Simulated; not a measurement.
**Mg (P6_3/mmc): phonon-mediated transition temperature**

Wanted: λ, ω_log and Tc of Mg (P6_3/mmc). The cell shown first is a relaxed one, from steps not shown here.

Method: DFT PBE, scalar-relativistic, plane waves, PseudoDojo norm-conserving pseudopotentials, in the first sound run; inputs show where later runs differ.

**1. The cell after earlier relaxation steps**

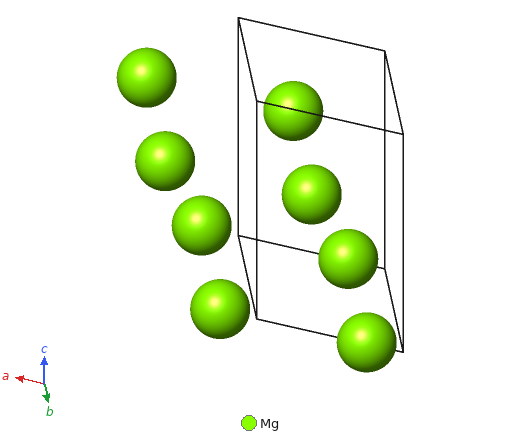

Start, viewed from a free direction; magnesium green. 2×2×1 cells are drawn.

**2. Coupling and resistivity: PseudoDojo files**

The run that gives the couplings also evaluates McMillan's and Allen and Dynes's formulas and, where asked, the Eliashberg equations, over a range of μ*.

File input.yaml:

```yaml
crystal:
  lattice:
    - [3.2083638865, 0.0, 0.0]
    - [-1.6041819432, 2.7785246303, 0.0]
    - [0.0, 0.0, 5.1524968307]
  atoms:
    - { symbol: Mg, position: [0.3333333333, 0.6666666667, 0.25] }
    - { symbol: Mg, position: [0.6666666667, 0.3333333333, 0.75] }
kpoints:
  mp_grid: { grid: [12, 12, 6] }
hamiltonian:
  xc: pbe
  pseudopotentials: { kind: nc, accuracy: standard }
scf:
  occupations: { method: methfessel_paxton, width: 0.2 }
output:
  eigenvalues: true
phonons:
  method: dfpt
  qmesh: [6, 6, 3]
  temperatures: { t_max: 1000, t_step: 50 }
  qpath:
    path:
      - [[0.0, 0.0, 0.0], [0.5, 0.0, 0.0], [0.33333333, 0.33333333, 0.0], [0.0, 0.0, 0.0], [0.0, 0.0, 0.5], [0.5, 0.0, 0.5], [0.33333333, 0.33333333, 0.5], [0.0, 0.0, 0.5]]
      - [[0.5, 0.0, 0.5], [0.5, 0.0, 0.0]]
    npoints: 6
  electrical_resistivity:
    mesh: [24, 24, 12]
    temperatures: [20.0, 50.0, 80.0, 100.0, 150.0, 200.0, 273.0, 300.0, 400.0, 500.0, 600.0, 800.0]
  superconductivity: { mesh: [24, 24, 12], eliashberg_equations: false }
```

Started as:

```
dft run input.yaml --threads 16 --pin off --max-ram 92160MiB --backend cuda --events-out ev --progress --plain --runs-dir out --max-vram 78GiB
```

Numbers of over 12 decimals in the logs are rounded to 6 here.

Output:

```text
Engine: dft, aarch64-unknown-linux-gnu
Pseudopotentials: kind: nc
Pseudopotential: Mg, nc, valence charge 10, recommended cutoff 1142.878222 eV (normal), Mg.nc.paw (PseudoDojo's, or run here from an input of PseudoDojo's; its table is named by hamiltonian.pseudopotentials.accuracy)
Functional definition: PBE
  parameter kappa = 0.804
  parameter beta = 0.066725
  exchange = pbe_x(kappa = kappa, mu = beta*pi^2/3)
  correlation = pbe_c(beta = beta)
[...]
Crystal: 2 atoms, lattice volume = 45.932 Å³
Basis set: ecut = 1142.878222 eV, 4031 PW (Γ), exchange–correlation on 72×72×120 points (8 copies of the dense FFT grid, shifted against one another)
Bands: 14, of which v1, the nominal top of the filled ones, is band 10 counted from 1 (9 counted from 0)
Symmetry: 24 space group operations
k-points: 76 of 864
Non-local potential: Mg, projectors of the file, l = 0: 2, l = 1: 2
Initial density: superposition of atomic densities (chi_scale 0.1, normalization cell)
Initial wavefunctions: pseudopotential atomic-orbital guess
[...]
Functional: x = pbe(κ = 0.804, μ = 0.219515), c = pbe(β = 0.066725)
SCF iter   1: F=—  HF=-3232.528887 eV  |F-HF|=—  |Δ(HF+E_count)|=         —  Δρ=1.45e-2  dr2=1.03e-1  ethr=3.10e-3  ⟨swp⟩=5.3  Hψ=6097  notcnv=0
preconditioner: auto → none  [metal: Δε(μ)=0.055 eV  Ē_g=6.919 eV  σ=0.200 eV  W_gap=0.23  n_scr=8 (ndim 8)  ℏωp=11.0 eV  f_vac=0.000  D(μ)=0.98/eV (n_scr^D=2)  sad-step TF]
SCF iter   2: F=—  HF=-3232.524408 eV  |F-HF|=—  |Δ(HF+E_count)|=   4.48e-3  S|Δr|=    0.00e0  Δρ=9.90e-3  dr2=5.23e-2  ethr=5.13e-4  ⟨swp⟩=1.0  Hψ=1672  notcnv=0
[...]
SCF iter   7: F=-3232.515244 eV  HF=-3232.515244 eV  |F-HF|=4.55e-13  |Δ(HF+E_count)|=  4.55e-12  S|Δr|=    0.00e0  Δρ=1.07e-7  dr2=2.59e-12  ethr=1.00e-12  ⟨swp⟩=6.9  Hψ=8986  notcnv=0
SCF 1 converged in 7 iterations: F = -3232.515244 eV  dr2 = 2.59e-12
[...]
NSCF: frozen V_eff on 76 k-points, pencils in batches of 32, up to order 56
[...]
NSCF: frozen V_eff on 76 k-points
[...]
DFPT response loops at q = (0, 0, 0) (fractional): preconditioner auto → Kerker (q_TF=auto, 2.375 Å⁻¹) (partly filled bands, converged f_vac=0.000); β = 1.00, the filter's whole step (`scf.mixing.beta` (0.50) is not read by the response loops under this deck's `scf.mixing.preconditioner`; to damp them name `kerker` or `kerker_dos`, under which they read `scf.mixing.beta`, and type it under 1.00, their step now; both keys bind the ground state too); Anderson in place of MSR1; while a model of the screening serves, it and β = 1 on shorter waves in the place of filter and β
[...]
NSCF: frozen V_eff on 76 k-points
[...]
DFPT response loops at q = (0, 0, 0.333333) (fractional): mixed as the last ones told, above
[...]
DFPT response loops at q = (0, 0.166667, 0) (fractional): mixed as the last ones told, above
[...]
DFPT response loops at q = (0, 0.166667, 0.333333) (fractional): mixed as the last ones told, above
[...]
DFPT response loops at q = (0, 0.333333, 0) (fractional): mixed as the last ones told, above
[...]
DFPT response loops at q = (0, 0.333333, 0.333333) (fractional): mixed as the last ones told, above
[...]
DFPT response loops at q = (0, -0.5, 0) (fractional): mixed as the last ones told, above
[...]
DFPT response loops at q = (0, -0.5, 0.333333) (fractional): mixed as the last ones told, above
[...]
DFPT response loops at q = (0.166667, 0.166667, 0) (fractional): mixed as the last ones told, above
[...]
DFPT response loops at q = (0.166667, 0.166667, 0.333333) (fractional): mixed as the last ones told, above
[...]
DFPT response loops at q = (0.166667, 0.333333, 0) (fractional): mixed as the last ones told, above
[...]
DFPT response loops at q = (0.166667, 0.333333, 0.333333) (fractional): mixed as the last ones told, above
[...]
DFPT response loops at q = (0.333333, 0.333333, 0) (fractional): mixed as the last ones told, above
[...]
DFPT response loops at q = (0.333333, 0.333333, 0.333333) (fractional): mixed as the last ones told, above
[...]
SCF 2 converged in 7 iterations: F = -3232.515244 eV  dr2 = 2.59e-12
[...]
SCF converged after 7 iterations
[...]
mean free path at 20 K (of a tensor a third of its trace): 30134 nm by what each carries, 19729 by the Fermi surface alone
  mean free path at 50 K (of a tensor a third of its trace): 843 nm by what each carries, 680 by the Fermi surface alone
  mean free path at 80 K (of a tensor a third of its trace): 211 nm by what each carries, 184 by the Fermi surface alone
  Hall coefficient in a weak field at 80 K (a third of the trace): -8.675e-11 m³/C (as a tensor it moves by 42.7 % between the two finest meshes); by each state's relaxation time: -8.967e-11 m³/C; by a constant relaxation time: -5.846e-11 m³/C
  mean free path at 100 K (of a tensor a third of its trace): 127 nm by what each carries, 114 by the Fermi surface alone
  Hall coefficient in a weak field at 100 K (a third of the trace): -8.910e-11 m³/C (as a tensor it moves by 37.5 % between the two finest meshes); by each state's relaxation time: -9.142e-11 m³/C; by a constant relaxation time: -5.825e-11 m³/C
  mean free path at 150 K (of a tensor a third of its trace): 61.9 nm by what each carries, 56.8 by the Fermi surface alone
  Hall coefficient in a weak field at 150 K (a third of the trace): -8.971e-11 m³/C (as a tensor it moves by 27.3 % between the two finest meshes); by each state's relaxation time: -9.055e-11 m³/C; by a constant relaxation time: -5.758e-11 m³/C
  mean free path at 200 K (of a tensor a third of its trace): 41.3 nm by what each carries, 38.3 by the Fermi surface alone
  Hall coefficient in a weak field at 200 K (a third of the trace): -8.918e-11 m³/C (as a tensor it moves by 19.0 % between the two finest meshes); by each state's relaxation time: -8.927e-11 m³/C; by a constant relaxation time: -5.702e-11 m³/C
  mean free path at 273 K (of a tensor a third of its trace): 28.3 nm by what each carries, 26.3 by the Fermi surface alone
  Hall coefficient in a weak field at 273 K (a third of the trace): -8.868e-11 m³/C (as a tensor it moves by 10.9 % between the two finest meshes); by each state's relaxation time: -8.842e-11 m³/C; by a constant relaxation time: -5.668e-11 m³/C
  mean free path at 300 K (of a tensor a third of its trace): 25.4 nm by what each carries, 23.7 by the Fermi surface alone
  Hall coefficient in a weak field at 300 K (a third of the trace): -8.864e-11 m³/C (as a tensor it moves by 9.1 % between the two finest meshes); by each state's relaxation time: -8.834e-11 m³/C; by a constant relaxation time: -5.669e-11 m³/C
  mean free path at 400 K (of a tensor a third of its trace): 18.6 nm by what each carries, 17.3 by the Fermi surface alone
  Hall coefficient in a weak field at 400 K (a third of the trace): -8.894e-11 m³/C (as a tensor it moves by 5.6 % between the two finest meshes); by each state's relaxation time: -8.864e-11 m³/C; by a constant relaxation time: -5.719e-11 m³/C
  mean free path at 500 K (of a tensor a third of its trace): 14.7 nm by what each carries, 13.7 by the Fermi surface alone
  Hall coefficient in a weak field at 500 K (a third of the trace): -8.964e-11 m³/C (as a tensor it moves by 4.7 % between the two finest meshes); by each state's relaxation time: -8.940e-11 m³/C; by a constant relaxation time: -5.816e-11 m³/C
  mean free path at 600 K (of a tensor a third of its trace): 12.2 nm by what each carries, 11.4 by the Fermi surface alone
  Hall coefficient in a weak field at 600 K (a third of the trace): -9.046e-11 m³/C (as a tensor it moves by 4.6 % between the two finest meshes); by each state's relaxation time: -9.030e-11 m³/C; by a constant relaxation time: -5.934e-11 m³/C
  mean free path at 800 K (of a tensor a third of its trace): 9.10 nm by what each carries, 8.56 by the Fermi surface alone
  Hall coefficient in a weak field at 800 K (a third of the trace): -9.200e-11 m³/C (as a tensor it moves by 4.4 % between the two finest meshes); by each state's relaxation time: -9.200e-11 m³/C; by a constant relaxation time: -6.188e-11 m³/C
  the resistivity times a path that all electrons share, by the Fermi surface of the deck's mesh alone (a third of the trace): 1.018e-15 Ω·m²
  not converged in the mesh (λ; λ_tr; the resistivity at 20 K by 18.71 %; the resistivity at 50 K by 25.16 %; the resistivity at 80 K by 34.79 %; the resistivity at 100 K by 37.96 %; the resistivity at 150 K by 41.35 %; the resistivity at 200 K by 42.52 %; the resistivity at 273 K by 43.18 %; the resistivity at 300 K by 43.29 %; the resistivity at 400 K by 43.48 %; the resistivity at 500 K by 43.55 %; the resistivity [...]
  vibrations of 108 cells: unjudged by the run; compare a larger repeat
  the changes of the potential over all sites missed a rigid shift's by 0.00 % (the site terms' by 0.00 %)
  at the force constants' own smearing the fine mesh and the k-points of their solves give squared frequencies that differ by 4.8 % of the larger at the most, at (0, 0, 0.3333)
--- Superconductivity: potentials and phonons of a 6×6×3 supercell ---
  pairing by harmonic phonons, in the closed forms alone; spin fluctuations are left out, and so is spin–orbit coupling
           mesh         λ    ħω_log (meV)  μ* declared at (meV)
       24×24×12    0.2495          20.137               22.830
        12×12×6    0.2367          20.602               22.989
          6×6×3    0.2069          21.787               23.417
  λ by the species' shares of the modes' patterns: Mg 0.2495
  transition temperature on the deck's mesh (K), isotropic and anisotropic, restricted to the Fermi surface (FSR) and over the full bandwidth (FBW), and the last with the density of states resolved in a narrower window:
        μ*   McMillan   Allen–Dynes      iso. FSR      iso. FBW    aniso. FSR    aniso. FBW  narrow window
      0.08      0.050         0.050             -             -             -             -              -
      0.10      0.012         0.012             -             -             -             -              -
      0.12      0.002         0.002             -             -             -             -              -
      0.13      0.000         0.000             -             -             -             -              -
      0.14      0.000         0.000             -             -             -             -              -
      0.16      0.000         0.000             -             -             -             -              -
      0.20      0.000         0.000             -             -             -             -              -
  not judged without the Eliashberg equations: between neighbouring meshes, the two finest first, λ moves by 5.14 % and 12.59 %
  vibrations of 108 cells: unjudged by the run; compare a larger repeat
  the changes of the potential over all sites missed a rigid shift's by 0.00 % (the site terms' by 0.00 %)
  at the force constants' own smearing the fine mesh and the k-points of their solves give squared frequencies that differ by 4.8 % of the larger at the most, at (0, 0, 0.3333)
```

Wall time 78 s (1 × NVIDIA GB200 with 16 threads of Arm Neoverse V2, shared host); peak memory 6.5 GiB.

Numbers from this step:

```yaml
volume_per_atom: 22.97 Å³/atom
metallic_on_mesh: yes
gap_on_the_k_mesh: 0 eV
zero_point_energy: 0.06240 eV/cell
share_of_imaginary_modes: 0
highest_frequency_on_the_path_or_at_a_solved_wavevector: 256.0 cm⁻¹
debye_temperature_second_moment: 323 K
resistivity_at_300_k: 4.306 μΩ cm, mean of the axes
coupling_constant_lambda: 0.2495
density_of_states_at_the_fermi_level: 0.4124 states/eV a spin and cell
log_mean_phonon_energy_omega_log: 20.14 meV
transport_coupling_constant_lambda_tr: 0.2104, 0.2104, 0.2077 (xx, yy, zz)
drude_plasma_energy: 7.26, 7.26, 7.639 eV (xx, yy, zz)
resistivity_times_mean_free_path: 10.32, 10.32, 9.889 × 10⁻¹⁶ Ω m² (xx, yy, zz)
second_moment_phonon_energy_omega: 22.83 meV
coupling_lambda_by_branch: 0.0237, 0.0305, 0.0346, 0.037, 0.0626, 0.0611 (branches by rank of frequency)
```

An empty cell: under 1 mK by a formula, or no transition down to the floor of the Eliashberg search. Transition temperatures:

```tsv
μ*	McMillan Tc (K)	Allen–Dynes Tc (K)
0.08	0.0499	0.0503
0.1	0.012	0.0121
0.12	0.0016	0.00161
0.13	-	-
0.14	-	-
0.16	-	-
0.2	-	-
```

**3. Electron–phonon run: finite displacements**

Finite displacements in a supercell are the other road to force constants and couplings; here with the base functional.

This step: DFT PBE, scalar-relativistic, plane waves, PAW; PAW set soft_1.

Edit input.yaml of step 2 so:

```diff
@@ -2,5 +2,5 @@
   lattice:
-    - [3.2083638865, 0.0, 0.0]
-    - [-1.6041819432, 2.7785246303, 0.0]
-    - [0.0, 0.0, 5.1524968307]
+    - [3.2076232361, 0.0, 0.0]
+    - [-1.6038116181, 2.7778832082, 0.0]
+    - [0.0, 0.0, 5.1516040759]
   atoms:
@@ -12,3 +12,3 @@
   xc: pbe
-  pseudopotentials: { kind: nc, accuracy: standard }
+  pseudopotentials: { kind: paw, paw: { folder: soft_1 } }
 scf:
@@ -18,4 +18,4 @@
 phonons:
-  method: dfpt
-  qmesh: [6, 6, 3]
+  method: fd
+  supercell: [6, 6, 3]
   temperatures: { t_max: 1000, t_step: 50 }
```

Output:

```text
[...]
Crystal: 216 atoms, lattice volume = 4957.510 Å³
Basis set: ecut = 420 eV, 96873 PW (Γ), exchange–correlation on 270×270×216 points (8 copies of the dense FFT grid, shifted against one another)
Bands: 1512, of which v1, the nominal top of the filled ones, is band 1080 counted from 1 (1079 counted from 0)
Symmetry: 2592 space group operations
k-points: 4 of 8
[...]
SCF iter   1: F=—  HF=-415541.732253 eV  |F-HF|=—  |Δ(HF+E_count)|=         —  Δρ=2.08e-9  dr2=5.48e-14  ethr=1.00e-12  ⟨swp⟩=3.0  Hψ=14707  notcnv=0
[...]
SCF iter   2: F=-415541.732253 eV  HF=-415541.732253 eV  |F-HF|=5.82e-11  |Δ(HF+E_count)|=  5.82e-11  S|Δr|=    0.00e0  Δρ=1.17e-9  dr2=2.12e-14  ethr=1.00e-12  ⟨swp⟩=17.2  Hψ=23750  notcnv=0
SCF 1 converged in 2 iterations: F = -415541.732253 eV  dr2 = 2.12e-14
[...]
Symmetry: 1 space group operations
k-points: 8
[...]
iter 1 solved again at ethr=2.90e-10 eV; its pass at ethr=3.10e-3 eV (dr2=6.26e-6 eV) is discarded
[...]
SCF iter   7: F=-415541.732244 eV  HF=-415541.732244 eV  |F-HF|=2.33e-10  |Δ(HF+E_count)|=  5.24e-10  S|Δr|=    0.00e0  Δρ=7.41e-9  dr2=2.79e-12  ethr=1.00e-12  ⟨swp⟩=4.0  Hψ=40520  notcnv=0
SCF 2 converged in 7 iterations: F = -415541.732244 eV  dr2 = 2.79e-12
[...]
Crystal: 2 atoms, lattice volume = 45.903 Å³
Basis set: ecut = 420 eV, 905 PW (Γ), exchange–correlation on 48×48×72 points (8 copies of the dense FFT grid, shifted against one another)
Bands: 14, of which v1, the nominal top of the filled ones, is band 10 counted from 1 (9 counted from 0)
[...]
SCF iter   1: F=—  HF=-3847.619821 eV  |F-HF|=—  |Δ(HF+E_count)|=         —  Δρ=1.33e-2  dr2=1.08e-1  ethr=3.10e-3  ⟨swp⟩=5.1  Hψ=5331  notcnv=0
[...]
SCF iter   7: F=-3847.608632 eV  HF=-3847.608632 eV  |F-HF|=4.55e-13  |Δ(HF+E_count)|=   1.24e-9  S|Δr|=    0.00e0  Δρ=2.78e-8  dr2=3.28e-13  ethr=1.00e-12  ⟨swp⟩=3.0  Hψ=2293  notcnv=0
SCF 3 converged in 7 iterations: F = -3847.608632 eV  dr2 = 3.28e-13
[...]
SCF converged after 2 iterations
[...]
vibrations of 108 cells: unjudged by the run; compare a larger repeat
[...]
--- Superconductivity: potentials and phonons of a 6×6×3 supercell ---
[...]
mesh         λ    ħω_log (meV)  μ* declared at (meV)
       24×24×12    0.2480          20.185               22.869
        12×12×6    0.2349          20.654               23.029
          6×6×3    0.2050          21.835               23.460
  λ by the species' shares of the modes' patterns: Mg 0.2480
[...]
0.08      0.047         0.047             -             -             -             -              -
      0.10      0.011         0.011             -             -             -             -              -
      0.12      0.001         0.001             -             -             -             -              -
      0.13      0.000         0.000             -             -             -             -              -
      0.14      0.000         0.000             -             -             -             -              -
      0.16      0.000         0.000             -             -             -             -              -
      0.20      0.000         0.000             -             -             -             -              -
[...]
vibrations of 108 cells: unjudged by the run; compare a larger repeat
[...]
```

It took 100 s on 1 × NVIDIA GB200 with 16 threads; peak memory 17 GiB.

This step gave:

* volume per atom: 22.95 Å³/atom
* zero point energy: 0.06248 eV/cell
* highest frequency on the path or at a solved wavevector: 256.2 cm⁻¹
* Debye temperature (second moment): 324 K
* resistivity at 300 K: 4.27 μΩ cm, mean of the axes
* coupling constant λ: 0.248
* density of states at the Fermi level: 0.4134 states/eV a spin and cell
* log mean phonon energy ħω_log: 20.19 meV
* transport coupling constant λ_tr: 0.2088, 0.2088, 0.2063 (xx, yy, zz)
* Drude plasma energy: 7.264, 7.264, 7.639 eV (xx, yy, zz)
* resistivity times mean free path: 10.3, 10.3, 9.872 × 10⁻¹⁶ Ω m² (xx, yy, zz)
* second-moment phonon energy ħω₂: 22.87 meV
* coupling λ by branch: 0.0235, 0.0302, 0.0343, 0.0367, 0.0623, 0.061 (branches by rank of frequency)

An empty cell: under 1 mK by a formula, or no transition down to the floor of the Eliashberg search. Transition temperatures:

```tsv
μ*	McMillan Tc (K)	Allen–Dynes Tc (K)
0.08	0.0468	0.0472
0.1	0.011	0.0111
0.12	0.0014	0.00141
0.13	-	-
0.14	-	-
0.16	-	-
0.2	-	-
```

(Continued in part 2 of 2.)

[Logs are printed without paths, hosts, clocks, repeated set-up lines and the standing remarks that a program may print on its own settings, such as how far it seeks lower states.]

[Hosts, paths, dates, database ids (printed as entryN), source tags and the programs' standing remarks are cut or masked in the printed files.]
